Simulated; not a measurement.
**C2H4O2Si: a spread of methods and bases**

Aim: run C2H4O2Si under a spread of inputs, and see what each costs and gives.

Computed with an electronic-structure code, Gaussian basis. Level: the settings change from run to run.

### 1 The relaxed structure

The geometry comes from an earlier relaxation with PBE0-D4 in a triple-zeta def2 set; it is a stationary point, not always the lowest conformer.

9 atoms, charge 0, spin multiplicity 1.

Atoms are counted from 1 here; the program's logs count them from 0.

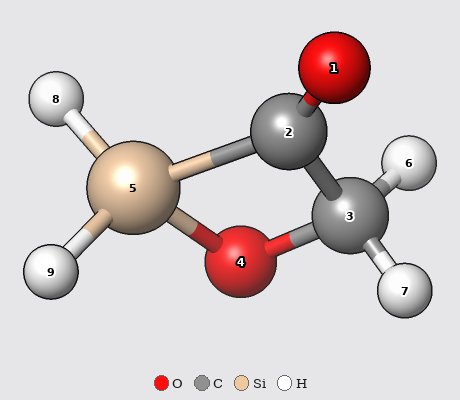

The structure; oxygen red, carbon grey, silicon light orange, hydrogen white; atoms are numbered from 1 in the order of the file.

### 2 r2SCAN50/STO-3G

This run has multiplicity 3, D3(BJ) dispersion.

File in.yaml:

```yaml
crystal:
  periodic: [false, false, false]
  atoms:
    - {symbol: O, position_ang: [-1.277876, -0.164525, -1.805700]}
    - {symbol: C, position_ang: [-0.600494, -0.089188, -0.830859]}
    - {symbol: C, position_ang: [0.745065, 0.627462, -0.608886]}
    - {symbol: O, position_ang: [0.956018, 0.293170, 0.767557]}
    - {symbol: Si, position_ang: [-0.427708, -0.606419, 1.037668]}
    - {symbol: H, position_ang: [1.539949, 0.228949, -1.248853]}
    - {symbol: H, position_ang: [0.669176, 1.710518, -0.755543]}
    - {symbol: H, position_ang: [-0.168960, -2.028865, 1.381449]}
    - {symbol: H, position_ang: [-1.346771, -0.017502, 2.046167]}
basis:
  gaussian: {orbitals: STO-3G}
magnetization: {spin_polarized: true, initial_magnetization: 2}
hamiltonian: {xc: {name: r2SCAN50}, dispersion: d3bj}
```

The run is started by

```
> dft run in.yaml --threads 2 --pin off --events-out ev --progress --plain --max-ram 4352MiB
```

Log:

```text
Warning: the engine holds no damping parameters fitted to this dispersion correction and functional, so the run takes those fitted to r2scan50 beside the three-body term, which d3bj leaves out (hamiltonian.dispersion, under Limitations)
Functional definition: r2SCAN50
  name "r2SCAN50"
  cite "Bursch, Neugebauer, Ehlert & Grimme, J. Chem. Phys. 156, 134105 (2022) doi:10.1063/5.0086040"
  cite "Furness, Kaplan, Ning, Perdew & Sun, J. Phys. Chem. Lett. 11, 8208 (2020) doi:10.1021/acs.jpclett.0c02405"
  cite "Furness, Kaplan, Ning, Perdew & Sun, J. Phys. Chem. Lett. 11, 9248 (2020) doi:10.1021/acs.jpclett.0c03077"
  parent r2scan
  parameter a = 0.5
  parameter k0 = 0.174
  parameter k1 = 0.065
  parameter a1 = 4.9479
  exchange = (1 - a)*r2scan_x(k0 = k0, k1 = k1, a1 = a1) + a*exact_x
  correlation = r2scan_c
439 factors; integrals over basis functions are off by at most 3.1e-5 eV
mean field evaluation 1: about -13925.0630 eV, gradient 2.2e1 eV
mean field evaluation 2: about -13926.0066 eV, gradient 2.4e1 eV
mean field evaluation 4: about -13929.0438 eV, gradient 1.8e0 eV
mean field evaluation 8: about -13929.1693 eV, gradient 9.9e-2 eV
mean field evaluation 16: about -13929.1696 eV, gradient 1.7e-4 eV
mean field -13929.16955563 eV, -511.8875396392 hartree, gradient 7.1e-5 eV, S^2 2.008769; 0 other end points of the search recorded, 0 dependent functions left out
reference -13929.16955890 eV, -511.8875397594 hartree; 24, 22 occupied and 9, 11 virtual orbitals, 439 factors
Total energy: -13929.23374791 eV, -511.8898986619 hartree
```

Wall time 2.5 s (2 threads of Arm Neoverse V2, shared host).

⟨S²⟩ 2.009.

### 3 PBE/6-31++G**

This run has atoms shaken by 0.15 Å, high accuracy.

File in.yaml:

```yaml
crystal:
  periodic: [false, false, false]
  atoms:
    - {symbol: O, position_ang: [-1.339378, -0.281955, -1.637370]}
    - {symbol: C, position_ang: [-0.553554, -0.174382, -0.725608]}
    - {symbol: C, position_ang: [0.707396, 0.728133, -0.487820]}
    - {symbol: O, position_ang: [0.868813, 0.156719, 0.724939]}
    - {symbol: Si, position_ang: [-0.433287, -0.659238, 0.872153]}
    - {symbol: H, position_ang: [1.625784, 0.144648, -1.182390]}
    - {symbol: H, position_ang: [0.542112, 1.726217, -0.555683]}
    - {symbol: H, position_ang: [-0.248107, -1.810244, 1.406621]}
    - {symbol: H, position_ang: [-1.495792, 0.125026, 2.170425]}
basis:
  gaussian: {orbitals: "6-31++G**"}
hamiltonian: {xc: {name: PBE}}
accuracy: high
```

Same command.

Log:

```text
Functional definition: PBE
  name "PBE"
  cite "Perdew, Burke & Ernzerhof, Phys. Rev. Lett. 77, 3865 (1996) doi:10.1103/PhysRevLett.77.3865"
  parent pbe
  parameter kappa = 0.804
  parameter beta = 0.06672455060314922
  exchange = pbe_x(kappa = kappa, mu = beta*pi^2/3)
  correlation = pbe_c(beta = beta)
2562 factors; integrals over basis functions are off by at most 3.6e-9 eV
mean field evaluation 1: about -14083.7370 eV, gradient 7.3e1 eV
mean field evaluation 2: about -13999.8657 eV, gradient 1.9e2 eV
mean field evaluation 4: about -14094.6682 eV, gradient 2.0e1 eV
mean field evaluation 8: about -14095.4130 eV, gradient 1.9e-1 eV
mean field evaluation 16: about -14095.4047 eV, gradient 8.0e-5 eV
mean field -14095.40466157 eV, -517.9965671044 hartree, gradient 8.3e-8 eV, S^2 0.000000; 0 other end points of the search recorded, 0 dependent functions left out
reference -14095.40466752 eV, -517.9965673229 hartree; 23, 23 occupied and 100, 100 virtual orbitals, 2562 factors
Total energy: -14095.40466752 eV, -517.9965673229 hartree
```

Wall time 6.5 s (2 threads of Arm Neoverse V2, shared host); peak memory 0.39 GiB.

### 4 wPBEh/pcseg-2

File in.yaml:

```yaml
crystal:
  periodic: [false, false, false]
  atoms:
    - {symbol: O, position_ang: [-1.277876, -0.164525, -1.805700]}
    - {symbol: C, position_ang: [-0.600494, -0.089188, -0.830859]}
    - {symbol: C, position_ang: [0.745065, 0.627462, -0.608886]}
    - {symbol: O, position_ang: [0.956018, 0.293170, 0.767557]}
    - {symbol: Si, position_ang: [-0.427708, -0.606419, 1.037668]}
    - {symbol: H, position_ang: [1.539949, 0.228949, -1.248853]}
    - {symbol: H, position_ang: [0.669176, 1.710518, -0.755543]}
    - {symbol: H, position_ang: [-0.168960, -2.028865, 1.381449]}
    - {symbol: H, position_ang: [-1.346771, -0.017502, 2.046167]}
basis:
  gaussian: {orbitals: pcseg-2}
hamiltonian: {xc: {name: wPBEh}}
output: {forces: true}
```

Launched as before.

Log, shortened:

```text
Functional definition: wPBEh
  name "wPBEh"
  cite "Heyd, Scuseria & Ernzerhof, J. Chem. Phys. 118, 8207 (2003) doi:10.1063/1.1564060"
  cite "Krukau, Vydrov, Izmaylov & Scuseria, J. Chem. Phys. 125, 224106 (2006) doi:10.1063/1.2404663"
  cite "Heyd & Scuseria, J. Chem. Phys. 120, 7274 (2004) doi:10.1063/1.1668634"
  cite "Ernzerhof & Perdew, J. Chem. Phys. 109, 3313 (1998) doi:10.1063/1.476928"
  cite "Perdew, Burke & Ernzerhof, Phys. Rev. Lett. 77, 3865 (1996) doi:10.1103/PhysRevLett.77.3865"
  parent pbe
[...]
1131 factors; their error is unknown
85 factors; integrals over basis functions are off by at most 5.7e-7 eV
[...]
mean field -14103.95158607 eV, -518.3106607863 hartree, gradient 3.8e-5 eV, S^2 0.000000; 0 other end points of the search recorded, 0 dependent functions left out
[...]
reference -14103.95163684 eV, -518.3106626520 hartree; 23, 23 occupied and 187, 187 virtual orbitals, 1131 factors
Total energy: -14103.95163684 eV, -518.3106626520 hartree
Atom 0 at    -1.277876    -0.164525    -1.805700 Å, force    -0.003292    -0.003905     0.005664 eV/Å
Atom 1 at    -0.600494    -0.089188    -0.830859 Å, force    -0.003629     0.009523    -0.028690 eV/Å
Atom 2 at     0.745065     0.627462    -0.608886 Å, force     0.035526     0.032065    -0.036893 eV/Å
Atom 3 at     0.956018     0.293170     0.767557 Å, force    -0.017522    -0.012694     0.010893 eV/Å
Atom 4 at    -0.427708    -0.606419     1.037668 Å, force     0.026864    -0.000762     0.045722 eV/Å
Atom 5 at     1.539949     0.228949    -1.248853 Å, force    -0.036669     0.021798     0.025856 eV/Å
Atom 6 at     0.669176     1.710518    -0.755543 Å, force     0.005139    -0.050053     0.001462 eV/Å
Atom 7 at    -0.168960    -2.028865     1.381449 Å, force    -0.011246     0.016008    -0.007205 eV/Å
Atom 8 at    -1.346771    -0.017502     2.046167 Å, force     0.004828    -0.011980    -0.016808 eV/Å
Dipole moment:     0.091252    -0.013732     0.205801 e Å
```

It took 6.5 s on 2 threads of Arm Neoverse V2, shared host; peak memory 0.49 GiB.

Largest force 0.060 eV/Å, dipole 1.08 D.

### 5 HF/def2-TZVP

Changes to in.yaml since step 4:

```diff
@@ -13,4 +13,4 @@
 basis:
-  gaussian: {orbitals: pcseg-2}
-hamiltonian: {xc: {name: wPBEh}}
+  gaussian: {orbitals: def2-TZVP}
+hamiltonian: {xc: {name: HF}}
 output: {forces: true}
```

Same command.

Log, shortened:

```text
Functional definition: HF
  name "HF"
  cite "Fock, Z. Phys. 61, 126 (1930) doi:10.1007/BF01340294"
  parent pbe
[...]
1314 factors; their error is unknown
[...]
mean field -14063.29102680 eV, -516.8164127939 hartree, gradient 1.1e-5 eV, S^2 0.000000; 0 other end points of the search recorded, 0 dependent functions left out
[...]
reference -14063.29102680 eV, -516.8164127939 hartree; 23, 23 occupied and 162, 162 virtual orbitals, 1314 factors
Total energy: -14063.29102680 eV, -516.8164127939 hartree
Atom 0 at    -1.277876    -0.164525    -1.805700 Å, force     0.977051     0.134436     1.328566 eV/Å
Atom 1 at    -0.600494    -0.089188    -0.830859 Å, force    -0.825791    -0.188992    -0.889885 eV/Å
Atom 2 at     0.745065     0.627462    -0.608886 Å, force     0.339670     0.266464    -0.206967 eV/Å
Atom 3 at     0.956018     0.293170     0.767557 Å, force    -0.800268    -0.333483    -0.400314 eV/Å
Atom 4 at    -0.427708    -0.606419     1.037668 Å, force     0.471880     0.227201     0.143758 eV/Å
Atom 5 at     1.539949     0.228949    -1.248853 Å, force    -0.278340     0.136397     0.288431 eV/Å
Atom 6 at     0.669176     1.710518    -0.755543 Å, force     0.041216    -0.407918     0.106817 eV/Å
Atom 7 at    -0.168960    -2.028865     1.381449 Å, force    -0.073487     0.272240    -0.122579 eV/Å
Atom 8 at    -1.346771    -0.017502     2.046167 Å, force     0.148068    -0.106345    -0.247827 eV/Å
Dipole moment:     0.114864    -0.030170     0.297552 e Å
```

Run time: 3 s. Hardware: 2 threads of Arm Neoverse V2, shared host; peak memory 0.43 GiB.

Largest force 1.655 eV/Å, dipole 1.54 D.

### 6 wB97/def2-TZVPD

Set apart from the defaults: charge -1, multiplicity 2, restricted open-shell orbitals, high accuracy.

Changes to in.yaml since step 5:

```diff
@@ -13,4 +13,6 @@
 basis:
-  gaussian: {orbitals: def2-TZVP}
-hamiltonian: {xc: {name: HF}}
-output: {forces: true}
+  gaussian: {orbitals: def2-TZVPD}
+total_charge: -1
+magnetization: {spin_polarized: false, initial_magnetization: 1}
+hamiltonian: {xc: {name: wB97}}
+accuracy: high
```

Same command.

Log, shortened:

```text
Functional definition: wB97
  name "wB97"
  cite "Chai & Head-Gordon, J. Chem. Phys. 128, 084106 (2008) doi:10.1063/1.2834918"
  cite "Becke, J. Chem. Phys. 107, 8554 (1997) doi:10.1063/1.475007"
[...]
  # The coefficients of nought are those of the uniform gas.
[...]
      + integral(e_c_pw_opposite_spin*poly(b97_u_opposite, 1, cos1, cos2, cos3, cos4))
3826 factors; integrals over basis functions are off by at most 3.6e-9 eV
872 factors; integrals over basis functions are off by at most 1.9e-9 eV
[...]
mean field -14111.37694256 eV, -518.5835376041 hartree, gradient 4.3e-8 eV, S^2 0.750000; 4 other end points of the search recorded, 0 dependent functions left out
reference -14111.37694161 eV, -518.5835375692 hartree; 24, 23 occupied and 209, 210 virtual orbitals, 3826 factors
Total energy: -14111.37694161 eV, -518.5835375692 hartree
```

It took 1.7 min on 2 threads of Arm Neoverse V2, shared host; peak memory 2.3 GiB.

[end of part 1 of 2]
